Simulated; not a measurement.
# Run report: SnSbNH₄O, single-point calculation

- system: SnSbNH₄O
- method: RKS PBE-QIDH (frozen core)/def2-TZVPP

The geometry comes from this level: PBE0-D4/def2-TZVP.

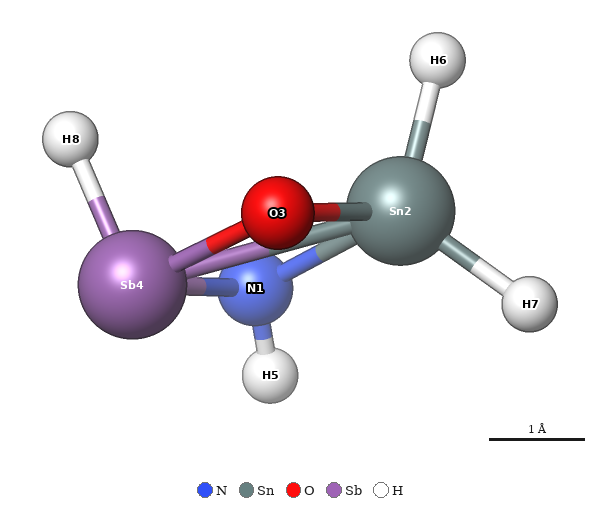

**Figure 1.** The input geometry (ball-and-stick view, seen at a tilt; atoms are numbered from 1 in the order of the input). Sticks mark near contacts.

**The input**
```yaml
crystal:
  periodic: [false, false, false]
  atoms:
    - {symbol: N, position_ang: [-1.026109, -0.071038, -0.679614]}
    - {symbol: Sn, position_ang: [0.585832, 0.966366, 0.047484]}
    - {symbol: O, position_ang: [1.241640, -0.827838, 0.599642]}
    - {symbol: Sb, position_ang: [-0.296691, -1.891602, -0.050821]}
    - {symbol: H, position_ang: [-1.188193, -0.012131, -1.678896]}
    - {symbol: H, position_ang: [0.233167, 1.937683, 1.404009]}
    - {symbol: H, position_ang: [1.593694, 1.735418, -1.098970]}
    - {symbol: H, position_ang: [-1.143332, -1.836859, 1.457177]}
basis:
  gaussian: {orbitals: def2-TZVPP}
hamiltonian: {xc: {name: PBE-QIDH}}
```

Launch command:
```bash
dft run in.yaml --threads 4 --pin off --events-out ev --progress --plain --max-ram 10444MiB
```

**Output**
```
Functional definition: PBE-QIDH
  name "PBE-QIDH"
  cite "Brémond, Sancho-García, Pérez-Jiménez & Adamo, J. Chem. Phys. 141, 031101 (2014) doi:10.1063/1.4890314"
  cite "Perdew, Burke & Ernzerhof, Phys. Rev. Lett. 77, 3865 (1996) doi:10.1103/PhysRevLett.77.3865"
  parameter a = 3^(-1/3)
  parameter c = 1/3
  exchange = (1 - a)*pbe_x + a*exact_x
  correlation = (1 - c)*pbe_c + c*(mp2_os + mp2_ss)
1629 factors; integrals over basis functions are off by at most 7.9e-4 eV
mean field evaluation 1: about -15938.0204 eV, gradient 6.6e1 eV
mean field evaluation 2: about -15938.2232 eV, gradient 6.6e1 eV
mean field evaluation 4: about -15946.3678 eV, gradient 5.9e0 eV
mean field evaluation 8: about -15946.4622 eV, gradient 8.8e-1 eV
mean field evaluation 16: about -15946.4638 eV, gradient 4.1e-4 eV
mean field -15946.46377227 eV, -586.0217347296 hartree, gradient 8.3e-6 eV, S^2 0.000000; 0 other end points of the search recorded, 0 dependent functions left out
10 core orbitals not correlated: weight in the atoms' cores, before any rotation towards them, 1.000 or more for the frozen orbitals, at most 0.000 for the correlated occupied ones
reference -15946.46378653 eV, -586.0217352534 hartree; 22, 22 occupied and 186, 186 virtual orbitals, 1629 factors
second order -34.57147576 eV of doubles, -0.00000000 eV of singles
Total energy: -15957.98761178 eV, -586.4452280203 hartree
```

**Key numbers**

```csv
quantity,value
outcome,converged
total energy,−15957.9876 eV
mean-field energy,−15946.4638 eV
SCF solution under orbital rotations,stable
hardware,"4 threads of Arm Neoverse V1, 23 GiB of memory available, shared host"
wall time,7 s (CPU time 26 s)
peak memory,0.63 GiB
```
